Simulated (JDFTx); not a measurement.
# Band-structure run of BaS

The run: band-structure run of BaS (Fm-3m, 2 atoms in the cell). Method and program: Kohn-Sham DFT of a periodic cell, LDA, PseudoDojo-SR-LDA-0.4.1-standard, no spin polarisation (JDFTx 1.7.0 (patched build)).

The structure derives from an entry of the Crystallography Open Database.

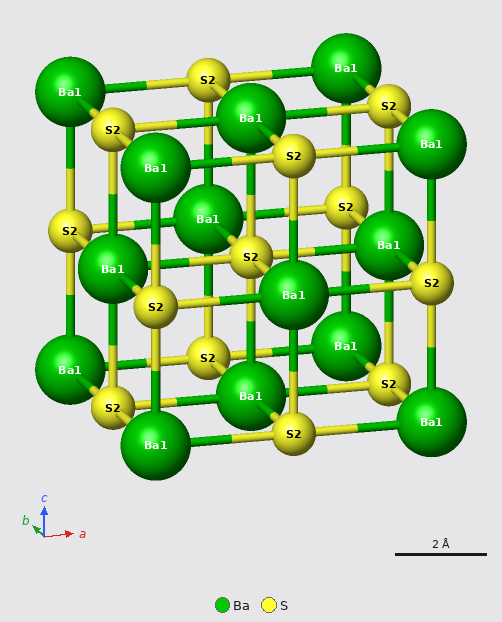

Fig. 1: The structure as given in the input (ball-and-stick view of the cell 4 times as large as that of the calculation, set on its symmetry axes, seen slightly off an axis; atoms are numbered from 1 in the order of the input). An atom can appear more than once, as a periodic image.

### The input
```
lattice \
    0.0000000000     6.0353128105     6.0353128105 \
    6.0353128105     0.0000000000     6.0353128105 \
    6.0353128105     6.0353128105     0.0000000000
coords-type Lattice
ion Ba     0.0000000000     0.0000000000     0.0000000000 1
ion S      0.5000000000     0.5000000000     0.5000000000 1

ion-species pseudo/Ba.upf
ion-species pseudo/S.upf
elec-cutoff 27 216
elec-ex-corr lda-PW
elec-smearing Fermi 0.0018374661
elec-n-bands 14
electronic-minimize nIterations 30 energyDiffThreshold 1e-06
davidson-band-ratio 1.3
forces-output-coords Cartesian
include path.kpoints
symmetries none
fix-electron-density run.$VAR

dump-name bands.$VAR
dump End Ecomponents EigStats BandEigs Kpoints Forces
```

### File path.kpoints
```
kpoint +0.0000000000 +0.0000000000 +0.0000000000 0.020000000000
kpoint +0.0714285714 +0.0000000000 +0.0714285714 0.020000000000
kpoint +0.1428571429 +0.0000000000 +0.1428571429 0.020000000000
kpoint +0.2142857143 +0.0000000000 +0.2142857143 0.020000000000
kpoint +0.2857142857 +0.0000000000 +0.2857142857 0.020000000000
kpoint +0.3571428571 +0.0000000000 +0.3571428571 0.020000000000
kpoint +0.4285714286 +0.0000000000 +0.4285714286 0.020000000000
kpoint +0.5000000000 +0.0000000000 +0.5000000000 0.020000000000
kpoint +0.5000000000 +0.0833333333 +0.5833333333 0.020000000000
kpoint +0.5000000000 +0.1666666667 +0.6666666667 0.020000000000
kpoint +0.5000000000 +0.2500000000 +0.7500000000 0.020000000000
kpoint +0.4375000000 +0.3125000000 +0.7500000000 0.020000000000
kpoint +0.3750000000 +0.3750000000 +0.7500000000 0.020000000000
kpoint +0.3281250000 +0.3281250000 +0.6562500000 0.020000000000
kpoint +0.2812500000 +0.2812500000 +0.5625000000 0.020000000000
kpoint +0.2343750000 +0.2343750000 +0.4687500000 0.020000000000
kpoint +0.1875000000 +0.1875000000 +0.3750000000 0.020000000000
kpoint +0.1406250000 +0.1406250000 +0.2812500000 0.020000000000
kpoint +0.0937500000 +0.0937500000 +0.1875000000 0.020000000000
kpoint +0.0468750000 +0.0468750000 +0.0937500000 0.020000000000
kpoint +0.0000000000 +0.0000000000 +0.0000000000 0.020000000000
kpoint +0.0833333333 +0.0833333333 +0.0833333333 0.020000000000
kpoint +0.1666666667 +0.1666666667 +0.1666666667 0.020000000000
kpoint +0.2500000000 +0.2500000000 +0.2500000000 0.020000000000
kpoint +0.3333333333 +0.3333333333 +0.3333333333 0.020000000000
kpoint +0.4166666667 +0.4166666667 +0.4166666667 0.020000000000
kpoint +0.5000000000 +0.5000000000 +0.5000000000 0.020000000000
kpoint +0.5250000000 +0.4500000000 +0.5250000000 0.020000000000
kpoint +0.5500000000 +0.4000000000 +0.5500000000 0.020000000000
kpoint +0.5750000000 +0.3500000000 +0.5750000000 0.020000000000
kpoint +0.6000000000 +0.3000000000 +0.6000000000 0.020000000000
kpoint +0.6250000000 +0.2500000000 +0.6250000000 0.020000000000
kpoint +0.5625000000 +0.2500000000 +0.6875000000 0.020000000000
kpoint +0.5000000000 +0.2500000000 +0.7500000000 0.020000000000
kpoint +0.5000000000 +0.2916666667 +0.7083333333 0.020000000000
kpoint +0.5000000000 +0.3333333333 +0.6666666667 0.020000000000
kpoint +0.5000000000 +0.3750000000 +0.6250000000 0.020000000000
kpoint +0.5000000000 +0.4166666667 +0.5833333333 0.020000000000
kpoint +0.5000000000 +0.4583333333 +0.5416666667 0.020000000000
kpoint +0.5000000000 +0.5000000000 +0.5000000000 0.020000000000
kpoint +0.4791666667 +0.4791666667 +0.5416666667 0.020000000000
kpoint +0.4583333333 +0.4583333333 +0.5833333333 0.020000000000
kpoint +0.4375000000 +0.4375000000 +0.6250000000 0.020000000000
kpoint +0.4166666667 +0.4166666667 +0.6666666667 0.020000000000
kpoint +0.3958333333 +0.3958333333 +0.7083333333 0.020000000000
kpoint +0.3750000000 +0.3750000000 +0.7500000000 0.020000000000
kpoint +0.6250000000 +0.2500000000 +0.6250000000 0.020000000000
kpoint +0.5833333333 +0.1666666667 +0.5833333333 0.020000000000
kpoint +0.5416666667 +0.0833333333 +0.5416666667 0.020000000000
kpoint +0.5000000000 +0.0000000000 +0.5000000000 0.020000000000
```

Run on 1 thread of Arm Neoverse N1, 24 GiB of memory available, shared host.

Run as:
```bash
jdftx -c 1 -i bands.in -o bands.out
```

### Log
```
*************** JDFTx 1.7.0 (patched build) ***************

Input parsed successfully to the following command list (including defaults):
[... the input with its defaults ...]

---------- Initializing the Grid ----------
R =
[            0      6.03531      6.03531  ]
[      6.03531            0      6.03531  ]
[      6.03531      6.03531            0  ]
unit cell volume = 439.673
G =
[  -0.520535   0.520535   0.520535  ]
[   0.520535  -0.520535   0.520535  ]
[   0.520535   0.520535  -0.520535  ]
Minimum fftbox size, Smin = [  60  60  60  ]
Chosen fftbox size, S = [  60  60  60  ]

---------- Initializing tighter grid for wavefunction operations ----------
R =
[            0      6.03531      6.03531  ]
[      6.03531            0      6.03531  ]
[      6.03531      6.03531            0  ]
unit cell volume = 439.673
G =
[  -0.520535   0.520535   0.520535  ]
[   0.520535  -0.520535   0.520535  ]
[   0.520535   0.520535  -0.520535  ]
Minimum fftbox size, Smin = [  40  40  40  ]
Chosen fftbox size, S = [  40  40  40  ]

---------- Exchange Correlation functional ----------
Initalized Slater LDA exchange.
Initalized Perdew-Wang LDA correlation.

---------- Setting up pseudopotentials ----------
Width of ionic core gaussian charges (only for fluid interactions / plotting) set to 0

Reading pseudopotential file 'pseudo/Ba.upf':
  'Ba' pseudopotential, 'SLA  PW   NOGX NOGC' functional
  Generated using ONCVPSP code by D. R. Hamann
  10 valence electrons, 3 orbitals, 6 projectors, 1001 radial grid points, with lMax = 2
    5S    l: 0   occupation:  2.0   eigenvalue: -1.242308
    5P    l: 1   occupation:  6.0   eigenvalue: -0.691075
    6S    l: 0   occupation:  2.0   eigenvalue: -0.123018
  Core radius for overlap checks: 2.08 bohrs.

Reading pseudopotential file 'pseudo/S.upf':
  'S' pseudopotential, 'SLA  PW   NOGX NOGC' functional
  Generated using ONCVPSP code by D. R. Hamann
  6 valence electrons, 2 orbitals, 6 projectors, 1001 radial grid points, with lMax = 2
    3S    l: 0   occupation:  2.0   eigenvalue: -0.635064
    3P    l: 1   occupation:  4.0   eigenvalue: -0.261175
  Core radius for overlap checks: 1.67 bohrs.

Initialized 2 species with 2 total atoms.

Folded 50 k-points by 1x1x1 to 50 k-points.

---------- Setting up k-points, bands, fillings ----------
No reducable k-points.
Computing the number of bands and number of electrons
Calculating initial fillings.
nElectrons:  16.000000   nBands: 14   nStates: 50

----- Setting up reduced wavefunction bases (one per k-point) -----
average nbasis = 2943.540 , ideal nbasis = 2946.246

---------- Setting up ewald sum ----------
Optimum gaussian width for ewald sums = 2.741135 bohr.
Real space sum over 1331 unit cells with max indices [  5  5  5  ]
Reciprocal space sum over 2197 terms with max indices [  6  6  6  ]

---------- Allocating electronic variables ----------
Reading n from file 'run.n' ... done
Initializing wave functions:  linear combination of atomic orbitals
Note: number of bands (14) exceeds available atomic orbitals (9)

----------- Band structure minimization -------------
Minimization will be done independently for each quantum number.

---- Minimization of quantum number:     0  [ +0.0000000 +0.0000000 +0.0000000 ]  0.040000000 ----
BandDavidson: Iter:   0  Eband: +0.125473442093991
BandDavidson: Iter:   1  Eband: +0.070382561397246  dEband: -5.509088e-02
BandDavidson: Iter:   2  Eband: +0.055017181334555  dEband: -1.536538e-02
BandDavidson: Iter:   3  Eband: +0.050235530676935  dEband: -4.781651e-03
[... 764 lines of inner loops ...]
BandDavidson: Iter:  14  Eband: +0.064587575523268  dEband: -1.051170e-06
BandDavidson: Iter:  15  Eband: +0.064587003428575  dEband: -5.720947e-07
BandDavidson: Converged (dEband<1.000000e-06)
	FillingsUpdate:  mu: +0.244213081  nElectrons: 16.000000

Dumping 'bands.eigStats' ...
	eMin: -0.751345 at state 20 ( [ +0.000000 +0.000000 +0.000000 ] spin 0 )
	HOMO: +0.207163 at state 0 ( [ +0.000000 +0.000000 +0.000000 ] spin 0 )
	mu  : +0.244213
	LUMO: +0.278761 at state 49 ( [ +0.500000 +0.000000 +0.500000 ] spin 0 )
	eMax: +0.552464 at state 33 ( [ +0.500000 +0.250000 -0.250000 ] spin 0 )
	HOMO-LUMO gap: +0.071599
	Optical gap  : +0.076407 at state 7 ( [ +0.500000 +0.000000 +0.500000 ] spin 0 )
Done!
```

### Key numbers

```tsv
quantity	value
outcome	converged
space group (tolerance 0.01 Å)	Fm-3m (225)
electrons treated	16
gap on the band path	1.95 eV
wall time	49 s
peak memory	0.09 GiB
```
